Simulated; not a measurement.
# YMn4Cu3O12: a series of runs, part 2 of 2

A sequence of runs on YMn4Cu3O12, in the order made. Open shells can settle in several states, so each run is read by itself.

DFT, PAW plane waves, r2scan+U. The steps go on from the part before.

**4. A run**

File input.yaml:

```yaml
crystal:
  lattice:
    - [-3.6269, 3.6269, 3.6269]
    - [3.6269, -3.6269, 3.6269]
    - [3.6269, 3.6269, -3.6269]
  atoms:
    - { symbol: "Y", position: [0.0, 0.0, 0.0] }
    - { symbol: Mn, position: [0.5, 0.5, 0.5], spin: 4.5 }
    - { symbol: Mn, position: [0.0, 0.0, 0.5], spin: 4.5 }
    - { symbol: Mn, position: [0.5, 0.0, 0.0], spin: 4.5 }
    - { symbol: Mn, position: [0.0, 0.5, 0.0], spin: -4.5 }
    - { symbol: Cu, position: [0.0, 0.5, 0.5] }
    - { symbol: Cu, position: [0.5, 0.0, 0.5] }
    - { symbol: Cu, position: [0.5, 0.5, 0.0] }
    - { symbol: O, position: [0.1799, 0.3005, 0.4804] }
    - { symbol: O, position: [0.8201, 0.6995, 0.5196] }
    - { symbol: O, position: [0.8201, 0.3005, 0.1206] }
    - { symbol: O, position: [0.1799, 0.6995, 0.8794] }
    - { symbol: O, position: [0.4804, 0.1799, 0.3005] }
    - { symbol: O, position: [0.5196, 0.8201, 0.6995] }
    - { symbol: O, position: [0.1206, 0.8201, 0.3005] }
    - { symbol: O, position: [0.8794, 0.1799, 0.6995] }
    - { symbol: O, position: [0.3005, 0.4804, 0.1799] }
    - { symbol: O, position: [0.6995, 0.5196, 0.8201] }
    - { symbol: O, position: [0.3005, 0.1206, 0.8201] }
    - { symbol: O, position: [0.6995, 0.8794, 0.1799] }
  symmetry: { tolerance: 0.0003 }
hamiltonian:
  xc: r2scan
  pseudopotentials: { kind: paw, paw: { folder: soft_1 } }
  hubbard: { sites: [{ species: Mn, l: d, u_eff: 2.7 }] }
basis:
  ecutwfc: 500
magnetization:
  spin_polarized: true
scf:
  occupations: { method: fermi_dirac, width: 0.05 }
kpoints:
  mp_grid: { grid: [5, 5, 5], shift: [0, 0, 0] }
output:
  forces: true
  stress: true
  eigenvalues: true
  write_density: true
  write_potential: true
  elf: true
  volumetric_format: npy
```

Command:

```bash
$ dft run input.yaml --threads 6 --pin off --max-ram 14336MiB --backend cpu --events-out ev --progress --plain --runs-dir out
```

What it wrote:

```text
Warning: RAYON_NUM_THREADS=6 ignored (pool sized by the plan → 6); use --threads N
Y: projections on atomic orbitals take those of the free atom [Ar 3d10] 4s2 4p6 4d1 5s2, of charge +0.00 (hamiltonian.pseudopotentials.projection_atoms); the dataset's partial waves leave at most 3.7e-6 of an orbital's norm unspanned inside its sphere
Mn: projections on atomic orbitals take those of the free atom [Ne] 3s2 3p6 3d5 4s2, of charge +0.00 (hamiltonian.pseudopotentials.projection_atoms); the dataset's partial waves leave at most 9.1e-7 of an orbital's norm unspanned inside its sphere
Cu: projections on atomic orbitals take those of the free atom [Ne] 3s2 3p6 3d10 4s1, of charge +0.00 (hamiltonian.pseudopotentials.projection_atoms); the dataset's partial waves leave at most 2.0e-6 of an orbital's norm unspanned inside its sphere
O: projections on atomic orbitals take those of the free atom [He] 2s2 2p4, of charge +0.00 (hamiltonian.pseudopotentials.projection_atoms); the dataset's partial waves leave at most 1.9e-8 of an orbital's norm unspanned inside its sphere
Engine: dft, x86_64-unknown-linux-gnu
Pseudopotentials: kind: paw
Pseudopotential: Y, paw, valence charge 11, recommended cutoff 500 eV (meta_gga), <dir>
Pseudopotential: Mn, paw, valence charge 15, recommended cutoff 500 eV (meta_gga), <dir>
Pseudopotential: Cu, paw, valence charge 19, recommended cutoff 500 eV (meta_gga), <dir>
Pseudopotential: O, paw, valence charge 6, recommended cutoff 500 eV (meta_gga), <dir>
Functional definition: r2SCAN
  parameter k0 = 0.174
  parameter k1 = 0.065
  parameter a1 = 4.9479
  exchange = r2scan_x(k0 = k0, k1 = k1, a1 = a1)
  correlation = r2scan_c
Crystal: 20 atoms, lattice volume = 190.839 Å³
Basis set: ecut = 500 eV, 4897 PW (Γ), exchange–correlation on 192×192×192 points (64 copies of the dense FFT grid, shifted against one another)
Bands: 131, of which v1, the nominal top of the filled ones, is band 100 counted from 1 (99 counted from 0)
Symmetry: 6 space group operations
Space group: R-3 (ITA 148), of the structure as read, at distance tolerance 1.7e-3 Å
Magnetic group: BNS 148.17 (UNI 1247), of the structure as read, at distance tolerance 1.7e-3 Å
k-points: 23 of 125
Non-local potential: Y, projectors of the file, l = 0: 3, l = 1: 2, l = 2: 2, l = 3: 1
Non-local potential: Mn, projectors of the file, l = 0: 3, l = 1: 2, l = 2: 3, l = 3: 1
Non-local potential: Cu, projectors of the file, l = 0: 3, l = 1: 2, l = 2: 3, l = 3: 1
Non-local potential: O, projectors of the file, l = 0: 2, l = 1: 2, l = 2: 1
PAW form: soft (Blöchl's): semilocal exchange-correlation on the pseudo side does not see the compensation charge
PAW frozen core: Y, regenerated for the run's functional (the file was generated under x = pbe(κ = 0.804, μ = 0.2195149727645171), c = pbe(β = 0.06672455060314922))
PAW frozen core: Mn, regenerated for the run's functional (the file was generated under x = pbe(κ = 0.804, μ = 0.2195149727645171), c = pbe(β = 0.06672455060314922))
PAW frozen core: Cu, regenerated for the run's functional (the file was generated under x = pbe(κ = 0.804, μ = 0.2195149727645171), c = pbe(β = 0.06672455060314922))
PAW frozen core: O, regenerated for the run's functional (the file was generated under x = pbe(κ = 0.804, μ = 0.2195149727645171), c = pbe(β = 0.06672455060314922))
PAW one-centre angular grid: Y, 590 points (default); XC on 160 Gauss nodes
PAW one-centre angular grid: Mn, 590 points (default); XC on 160 Gauss nodes
PAW one-centre angular grid: Cu, 590 points (default); XC on 160 Gauss nodes
PAW one-centre angular grid: O, 302 points (default); XC on 160 Gauss nodes
Initial density: superposition of atomic densities (chi_scale 0.1, normalization cell, long waves kept (reshape's long-wave potential 0.01 eV rms))
Starting moments: Σ|m| = 18 μB on 4 of 20 sites
Initial wavefunctions: pseudopotential atomic-orbital guess
Functional: x = r2scan, c = r2scan; τ floored in thin density (d = 2e-4 eV/Å³)
SCF iter   1: F=—  HF=-46191.531026 eV  |F-HF|=—  |Δ(HF+E_count)|=         —  Δρ=1.04e-1 (↑1.02e-1 ↓1.04e-1)  dr2=7.68e1  dr2_τ=4.96e-1  dr2_m=4.32e-1  M=7.578 μB ∫|m|=16.697 μB  β_m=0.30  ethr=3.10e-3  ⟨swp⟩=5.1  Hψ=19522  notcnv=0  defer=411
preconditioner: auto → Kerker (q_TF=auto, 2.750 Å⁻¹)  [metal: Δε(μ)=0.015 eV  Ē_g=12.955 eV  σ=0.050 eV  W_gap=0.08  n_scr=78 (ndim 8)  ℏωp=32.0 eV  f_vac=0.000  D(μ)=13.24/eV (n_scr^D=140)]
spin=Collinear: Kerker preconditioning applied to the charge; magnetization (m = ρ↑ − ρ↓) channel mixes plain (no charge-response kernel on spin).
SCF iter   2: F=—  HF=-46189.366447 eV  |F-HF|=—  |Δ(HF+E_count)|=    2.16e0  Δρ=5.84e-2 (↑4.73e-2 ↓5.84e-2)  dr2=8.11e0  dr2_τ=1.59e-1  dr2_m=1.60e0  M=6.699 μB ∫|m|=16.406 μB  β_m=0.30  ethr=3.10e-3  ⟨swp⟩=3.8  Hψ=12389  notcnv=0  defer=920  κ⁻¹=1.0e0(r=1)
SCF iter   3: F=—  HF=-46189.776078 eV  |F-HF|=—  |Δ(HF+E_count)|=   4.10e-1  Δρ=3.55e-2 (↑3.42e-2 ↓3.55e-2)  dr2=8.67e0  dr2_τ=7.28e-2  dr2_m=3.00e-1  M=7.200 μB ∫|m|=16.482 μB  β_m=0.30  ethr=3.10e-3  ⟨swp⟩=2.0  Hψ=11737  notcnv=0  defer=913  κ⁻¹=3.1e-2(r=2)
SCF iter   4: F=—  HF=-46190.423158 eV  |F-HF|=—  |Δ(HF+E_count)|=   6.47e-1  Δρ=2.59e-2 (↑2.59e-2 ↓2.51e-2)  dr2=1.68e0  dr2_τ=3.30e-2  dr2_m=7.57e-1  M=6.427 μB ∫|m|=16.457 μB  β_m=0.30  ethr=3.10e-3  ⟨swp⟩=2.0  Hψ=7278  notcnv=0  defer=893  κ⁻¹=1.4e-3(r=3)
SCF iter   5: F=—  HF=-46191.212198 eV  |F-HF|=—  |Δ(HF+E_count)|=   7.89e-1  Δρ=2.21e-2 (↑2.21e-2 ↓1.50e-2)  dr2=1.63e0  dr2_τ=2.03e-2  dr2_m=3.21e-1  M=6.155 μB ∫|m|=16.631 μB  β_m=1.00  ethr=8.38e-4  ⟨swp⟩=2.5  Hψ=9481  notcnv=0  defer=893  κ⁻¹=9.2e-4(r=4)
SCF iter   6: F=—  HF=-46191.498042 eV  |F-HF|=—  |Δ(HF+E_count)|=   2.86e-1  Δρ=1.84e-2 (↑1.30e-2 ↓1.84e-2)  dr2=3.71e-1  dr2_τ=8.56e-3  dr2_m=3.35e-1  M=5.262 μB ∫|m|=16.897 μB  β_m=0.30  ethr=8.14e-4  ⟨swp⟩=2.0  Hψ=11078  notcnv=0  defer=895  κ⁻¹=7.4e-5(r=5)
SCF iter   7: F=—  HF=-46191.720191 eV  |F-HF|=—  |Δ(HF+E_count)|=   2.22e-1  Δρ=2.20e-2 (↑1.13e-2 ↓2.20e-2)  dr2=2.67e-1  dr2_τ=4.38e-3  dr2_m=4.65e-1  M=4.870 μB ∫|m|=17.074 μB  β_m=0.30  ethr=1.86e-4  ⟨swp⟩=2.2  Hψ=8845  notcnv=0  defer=918  κ⁻¹=7.0e-6(r=6)
SCF iter   8: F=—  HF=-46191.988449 eV  |F-HF|=—  |Δ(HF+E_count)|=   2.68e-1  Δρ=2.36e-2 (↑1.73e-2 ↓2.36e-2)  dr2=4.06e-1  dr2_τ=5.30e-3  dr2_m=6.58e-1  M=4.360 μB ∫|m|=17.216 μB  β_m=0.30  ethr=1.33e-4  ⟨swp⟩=2.4  Hψ=7063  notcnv=0  defer=918  κ⁻¹=6.5e-6(r=7)
SCF iter   9: F=—  HF=-46192.166472 eV  |F-HF|=—  |Δ(HF+E_count)|=   1.78e-1  Δρ=1.92e-2 (↑1.67e-2 ↓1.92e-2)  dr2=1.28e-1  dr2_τ=3.19e-3  dr2_m=5.41e-1  M=4.196 μB ∫|m|=17.301 μB  β_m=0.30  ethr=1.33e-4  ⟨swp⟩=2.0  Hψ=7606  notcnv=0  defer=921  κ⁻¹=4.9e-6(r=8)
SCF iter  10: F=—  HF=-46192.319556 eV  |F-HF|=—  |Δ(HF+E_count)|=   1.53e-1  Δρ=1.59e-2 (↑1.59e-2 ↓1.59e-2)  dr2=5.07e-2  dr2_τ=2.37e-3  dr2_m=4.31e-1  M=4.070 μB ∫|m|=17.350 μB  β_m=0.30  ethr=6.38e-5  ⟨swp⟩=2.3  Hψ=7649  notcnv=0  defer=889  κ⁻¹=1.1e-5(r=8)
[... 3 lines left out ...]
spin-set hold released at iteration 12 (site moments contracting): the magnetisation degrees of freedom join the quasi-Newton model from the next iteration; the mixer history was flushed
[... 5 lines left out ...]
SCF iter  18: F=—  HF=-46192.658932 eV  |F-HF|=—  |Δ(HF+E_count)|=   3.52e-3  Δρ=3.41e-4 (↑3.41e-4 ↓2.36e-4)  dr2=3.71e-4  dr2_τ=2.06e-6  dr2_m=1.29e-5  M=3.999 μB ∫|m|=17.082 μB  β_m=1.20  ethr=3.85e-7  ⟨swp⟩=2.0  Hψ=9656  notcnv=0  defer=879  κ⁻¹=4.2e-4(r=6)
SCF iter  19: F=—  HF=-46192.660699 eV  |F-HF|=—  |Δ(HF+E_count)|=   1.77e-3  Δρ=1.69e-4 (↑1.53e-4 ↓1.69e-4)  dr2=1.35e-4  dr2_τ=8.82e-7  dr2_m=6.40e-6  M=3.999 μB ∫|m|=17.082 μB  β_m=1.20  ethr=1.85e-7  ⟨swp⟩=2.2  Hψ=9840  notcnv=0  defer=879  κ⁻¹=3.2e-5(r=7)
SCF iter  20: F=—  HF=-46192.660753 eV  |F-HF|=—  |Δ(HF+E_count)|=   5.36e-5  Δρ=9.60e-5 (↑9.60e-5 ↓6.19e-5)  dr2=1.81e-5  dr2_τ=3.26e-7  dr2_m=4.20e-6  M=3.999 μB ∫|m|=17.082 μB  β_m=1.20  ethr=6.77e-8  ⟨swp⟩=2.2  Hψ=9448  notcnv=0  defer=879  κ⁻¹=2.4e-5(r=8)
SCF iter  21: F=—  HF=-46192.660892 eV  |F-HF|=—  |Δ(HF+E_count)|=   1.39e-4  Δρ=6.14e-5 (↑6.14e-5 ↓5.51e-5)  dr2=1.03e-5  dr2_τ=9.98e-8  dr2_m=6.01e-7  M=3.999 μB ∫|m|=17.076 μB  β_m=1.20  ethr=9.04e-9  ⟨swp⟩=2.1  Hψ=10290  notcnv=0  defer=880  κ⁻¹=1.9e-4(r=8)
SCF iter  22: F=—  HF=-46192.660920 eV  |F-HF|=—  |Δ(HF+E_count)|=   2.79e-5  Δρ=4.47e-5 (↑4.47e-5 ↓3.36e-5)  dr2=4.91e-6  dr2_τ=3.09e-8  dr2_m=1.75e-7  M=3.999 μB ∫|m|=17.075 μB  β_m=1.20  ethr=5.16e-9  ⟨swp⟩=2.0  Hψ=9706  notcnv=0  defer=880  κ⁻¹=7.6e-5(r=8)
SCF iter  23: F=—  HF=-46192.660934 eV  |F-HF|=—  |Δ(HF+E_count)|=   1.38e-5  Δρ=2.34e-5 (↑2.34e-5 ↓1.93e-5)  dr2=1.47e-6  dr2_τ=1.45e-8  dr2_m=8.80e-8  M=3.999 μB ∫|m|=17.076 μB  β_m=1.20  ethr=2.46e-9  ⟨swp⟩=2.0  Hψ=9748  notcnv=0  defer=880  κ⁻¹=1.2e-4(r=8)
SCF iter  24: F=—  HF=-46192.660935 eV  |F-HF|=—  |Δ(HF+E_count)|=   1.49e-6  Δρ=1.32e-5 (↑1.32e-5 ↓1.10e-5)  dr2=2.90e-7  dr2_τ=5.37e-9  dr2_m=1.22e-8  M=3.999 μB ∫|m|=17.077 μB  β_m=1.20  ethr=7.35e-10  ⟨swp⟩=2.0  Hψ=9684  notcnv=0  defer=880  κ⁻¹=3.3e-4(r=8)
SCF iter  25: F=—  HF=-46192.660936 eV  |F-HF|=—  |Δ(HF+E_count)|=   3.84e-7  Δρ=9.37e-6 (↑7.33e-6 ↓9.37e-6)  dr2=1.57e-7  dr2_τ=1.43e-9  dr2_m=1.07e-8  M=3.999 μB ∫|m|=17.078 μB  β_m=1.20  ethr=1.45e-10  ⟨swp⟩=2.5  Hψ=9742  notcnv=0  defer=880  κ⁻¹=1.2e-4(r=8)
SCF iter  26: F=—  HF=-46192.660937 eV  |F-HF|=—  |Δ(HF+E_count)|=   1.57e-6  Δρ=5.09e-6 (↑5.00e-6 ↓5.09e-6)  dr2=7.44e-8  dr2_τ=4.50e-10  dr2_m=1.91e-9  M=3.999 μB ∫|m|=17.078 μB  β_m=1.20  ethr=5.00e-11  ⟨swp⟩=16.1  Hψ=44632  notcnv=0  κ⁻¹=1.4e-4(r=8)
SCF iter  27: F=-46192.660938 eV  HF=-46192.660938 eV  |F-HF|=5.24e-8  |Δ(HF+E_count)|=   3.49e-7  Δρ=2.98e-6 (↑2.46e-6 ↓2.98e-6)  dr2=2.31e-8  dr2_τ=2.50e-10  dr2_m=1.69e-9  M=3.999 μB ∫|m|=17.078 μB  ethr=3.72e-11  ⟨swp⟩=8.0  Hψ=32958  notcnv=0
SCF 1 converged in 27 iterations: F = -46192.660938 eV  dr2 = 2.31e-8
WARN: an SCF from ferromagnetic starting moments (0.00, 4.50, 4.50, 4.50, 4.50, 0.00, 0.00, 0.00, 0.00, 0.00, 0.00, 0.00, 0.00, 0.00, 0.00, 0.00, 0.00, 0.00, 0.00, 0.00 Bohr magnetons, atom by atom) was not made, by what the run has read of turns of its moments that order reads lower: the deck asks for what bars it, or types moments that do (magnetization.spin_polarized, in the input reference, names some of the keys), or the run goes by scf.lower_state_search: light, the default, which as a rule tries one only behind a close that has lost an order of both signs, or on which an open d or half-filled 4f shell of a PAW file has lost a moment that was set nearer to Hund's than to what is left; or, under a Hubbard U, one that names an f shell that the input leaves bare beside given moments, or a larger moment for a shell of low spin that is given one. standard, with a start from the atoms, tries one behind each close (in a relaxation, ahead of its steps or at their end). To set out from that order, type those moments (crystal.atoms[].spin; where shells were raised to Hund's moment, beside crystal.symmetry.detect: false) under scf.lower_state_search: light. The bands of the close that named these starting moments, or of the one ahead of a search that led to it (under cold or Methfessel-Paxton smearing those of the Gaussian ahead of it) read a cost of -173.28 meV for the turn to them, carried on from a small turn (-173.28 by the pairs of d shells alone)
this state was not tested for a lower state beside it, because the mixer in use, unlike msr1, does not test its closes by its own steps (another_mixer; see scf.mixing.algorithm and scf.lower_state_search)
SCF converged after 27 iterations
Magnetization: 3.9992 μB (101.9996 up, 98.0004 down)
Absolute magnetization: 17.0851 μB (∫|ρ↑−ρ↓|, with the PAW one-centre terms)
Spin contamination: 6.1718 ħ² per cell (⟨S²⟩ above its minimum at these occupations)
Per-site moments (μB) at R_I (Å): [(0.002621256559250337, 1.0479692791262998), (2.9789968713882042, 0.7914575977622756), (2.9789968713882056, 0.7914575977622756), (2.978996871388205, 0.7914575977622756), (-2.727681417831997, 0.7914575977622756), (-0.6367551469455205, 0.8038048296453288), (-0.6367551469455206, 0.8038048296453288), (-0.6367551469455199, 0.8038048296453286), (-0.11662949215641677, 0.7914575977622756), (-0.1166294921564175, 0.7914575977622756), (-0.08215115775995342, 0.7914575977622756), (-0.08215115775995363, 0.7914575977622756), (-0.11662949215641762, 0.7914575977622756), (-0.11662949215641807, 0.7914575977622756), (-0.08215115775995352, 0.7914575977622756), (-0.08215115775995326, 0.7914575977622756), (-0.08215115775995357, 0.7914575977622758), (-0.08215115775995359, 0.7914575977622756), (-0.11662949215641737, 0.7914575977622756), (-0.11662949215641748, 0.7914575977622758)]
Free energy (F): -46192.660938 eV
Harris-Foulkes:  -46192.660938 eV  (|F-HF|=5.24e-8)
Internal energy: -46192.646635 eV  (E = F + TS)
E sigma→0 (E₀):  -46192.653787 eV
Entropy (-TS):   -0.014302 eV (-0.715 meV/atom)
Fermi energy:    12.384495 eV
--- Per-component energies (eV) ---
  E_band       = -2584.064176
  E_kinetic    = 4381.345003
  E_local      = -28129.532899  (includes V_loc(G=0)·N_el)
  E_nonlocal   = 5130.320293
  E_hartree    = 11275.059777
  E_xc         = -1634.256837
  E_vxc        = -2347.015098  (∫ρ·V_xc dr)
  E_hubbard    = 6.344152  (on-site DFT+U / exact-exchange correction)
  E_vhub       = -14.154503  (the Hubbard potential's part of the band-sum identity)
  E_paw        = -15610.856041  (= ΣΔE_a)
  E_vpaw       = -4305.004675  (= ΣTr[D̂ρ^β])
  E_aug_tail   = 0.005160  (compensation charges beyond the density's cutoff)
  E_vtau       = 149.853600  (kinetic-family band-sum trace: ∫τ·v_τ [+ j·A + Jᵃ·Aᵃ] dr)
  E_ewald      = -21608.502508
  E_core_change = -2.572736  (= ΣΔE_core)
  E_smearing   = -0.014302  (= −TS)
  E_closure    = 0.000000  (closes the sum)
  Σ components = -46192.660938   (vs F -46192.660938, Δ=0.00e0)
--- Forces (eV/Å), atoms counted from 1 ---
  atom   1  Y     -0.00000000     0.00000000     0.00000000
  atom   2  Mn     0.00000000    -0.00000000     0.00000000
  atom   3  Mn    -0.00000000    -0.00000000     0.00000000
  atom   4  Mn     0.00000000    -0.00000000     0.00000000
  atom   5  Mn     0.00000000     0.00000000     0.00000000
  atom   6  Cu    -0.00000000    -0.00000000     0.00000000
  atom   7  Cu    -0.00000000     0.00000000     0.00000000
  atom   8  Cu     0.00000000    -0.00000000     0.00000000
  atom   9  O     -0.14629081    -0.30833966     0.02611351
  atom  10  O      0.14629081     0.30833966    -0.02611351
  atom  11  O     -0.22025791     0.23005417     0.25959189
  atom  12  O      0.22025791    -0.23005417    -0.25959189
  atom  13  O     -0.02611351    -0.14629081    -0.30833966
  atom  14  O      0.02611351     0.14629081     0.30833966
  atom  15  O     -0.25959189    -0.22025791     0.23005417
  atom  16  O      0.25959189     0.22025791    -0.23005417
  atom  17  O     -0.23005417    -0.25959189    -0.22025791
  atom  18  O      0.23005417     0.25959189     0.22025791
  atom  19  O      0.30833966    -0.02611351    -0.14629081
  atom  20  O     -0.30833966     0.02611351     0.14629081
  max |Σ_I F_I| component: 5.55e-17 eV/Å
--- Stress (GPa, compression-positive) ---
        1.346819      -0.071332       0.071374
       -0.071374       1.346819      -0.071332
        0.071332      -0.071374       1.346819
  P = ⅓ Tr σ = 1.3468 GPa (13.468 kbar)
--- Band table (eV; the first three rows and the last of 46) ---
  k-point 0 ↑: bands = ["-103.5398", "-103.5398", "-103.5398", "-73.6601", "-73.6598", "-73.6598", "-69.7421", "-59.4156", "-59.4155", "-59.4155", "-59.3884", "-59.3883", "-59.3883", "-59.3709", "-59.3709", "-59.3708", "-41.1081", "-41.1081", "-41.1069", "-41.0921", "-41.0921", "-41.0868", "-41.0811", "-41.0752", "-41.0752", "-37.2105", "-37.1627", "-37.1627", "-30.9711", "-10.5391", "-10.5114", "-10.5114", "-8.6504", "-7.2504", "-7.2504", "-7.1500", "-7.0886", "-7.0886", "-6.9199", "-6.9199", "-6.8019", "-6.7126", "-6.6032", "-6.6032", "4.1607", "4.1607", "4.3074", "4.7350", "4.9402", "4.9402", "5.1560", "5.5503", "5.5503", "6.0836", "6.0836", "6.1281", "6.4629", "6.4629", "6.5168", "6.5428", "6.5428", "6.8079", "7.6337", "7.8303", "7.8303", "7.8975", "8.0965", "8.0965", "8.2317", "8.2317", "8.2862", "8.3790", "8.3790", "8.3978", "8.4380", "8.5656", "8.5656", "8.5862", "8.5862", "8.5937", "9.4932", "9.6441", "9.6441", "9.6570", "9.8638", "9.8638", "10.1115", "10.1396", "10.1396", "10.2188", "10.2188", "10.2300", "10.4939", "10.5331", "10.5331", "10.6924", "10.8530", "10.8530", "11.1222", "11.1222", "11.2814", "11.7269", "11.7269", "12.3248", "13.0150", "13.0150", "13.6747", "13.6747", "14.2125", "14.7173", "15.1311", "15.1647", "15.1647", "16.2671", "16.2671", "17.6516", "18.2534", "18.2534", "18.6438", "18.6438", "18.6649", "20.5865", "20.5865", "20.5878", "21.4254", "21.4254", "23.8739", "23.8739", "23.8834", "24.2388", "25.8950"]
[... 3 lines left out ...]
Occupation matrices written to <dir>
```

Caution: the run may have ended on a state that is not the lowest.

Wall time 32 s (6 threads of AMD EPYC 9R45 (Zen 5), shared host); peak memory 2.8 GiB.

Axes a, b and c in the maps are those of this run's conventional cell (a, b, c = 7.254, 7.254, 7.254 Å).

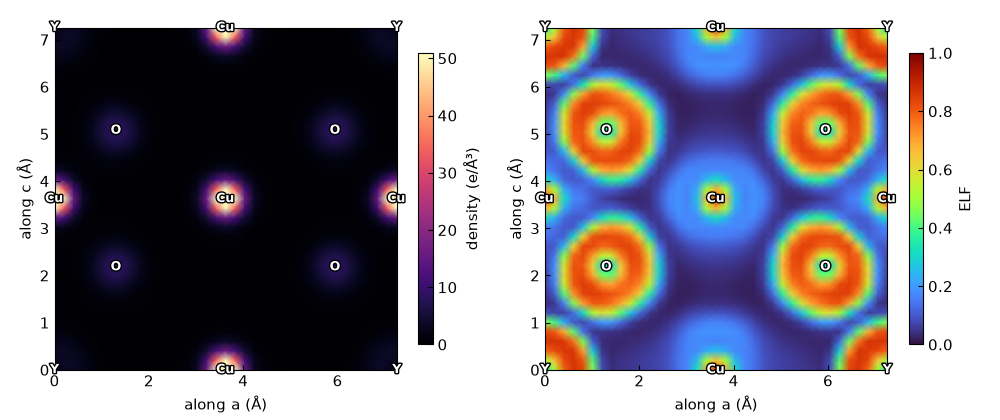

Density (left) and ELF (right) in a lattice plane of the grid's cell (edges 7.25 and 7.25 Å, at 0.000 of the third edge), which holds Y and Cu and O. Only atoms in the plane are labelled; the density scale stops at 50.93 e/Å³. Both are smooth fields of the valence electrons: close to the nuclei they are not physical.

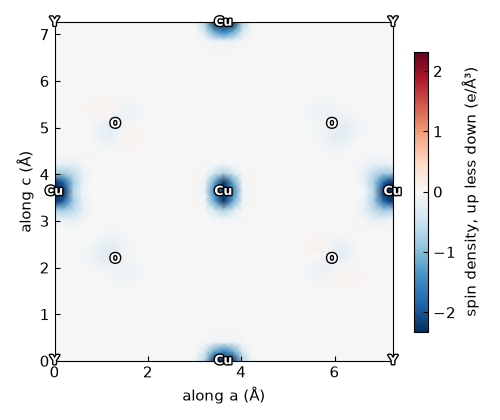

Spin density in a lattice plane of the grid's cell (edges 7.25 and 7.25 Å, at 0.000 of the third edge), which holds Y and Cu and O.

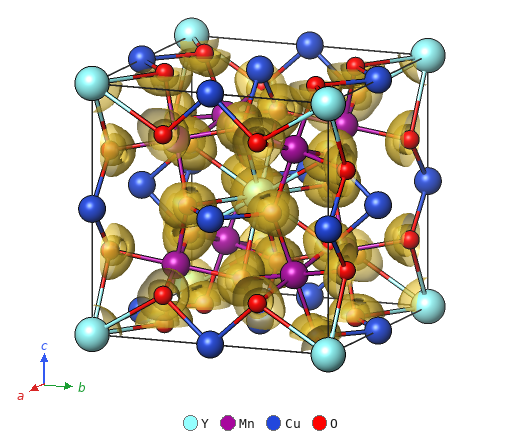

Surface of ELF = 0.78, drawn in one cell.

Maxima of ELF outside the ion cores: 0.85 in the shell around O, 0.6 Å from O; 0.84 beside O, off the lines to its neighbours, 0.6 Å from O; 0.83 on the O–Cu line, 0.7 Å from O.

**5. Results**

What follows sums up all 2 parts.

| step | level | volume (Å³/atom) | pressure (GPa) | largest spin moment (μB) | time |
| --- | --- | --- | --- | --- | --- |
| 2 | DFT, PAW plane waves, r2scan+U | 9.542 | 1.5 | 2.96 | 16 s |
| 3 | DFT, PAW plane waves, r2scan+U | 9.542 | 2.1 | 2.95 | 75 s |
| 4 | DFT, PAW plane waves, r2scan+U | 9.542 | 1.3 | 2.98 | 32 s |

Each row holds for the state that its run reached, which need not be the ground state, so the rows aren't joined into a trend here.
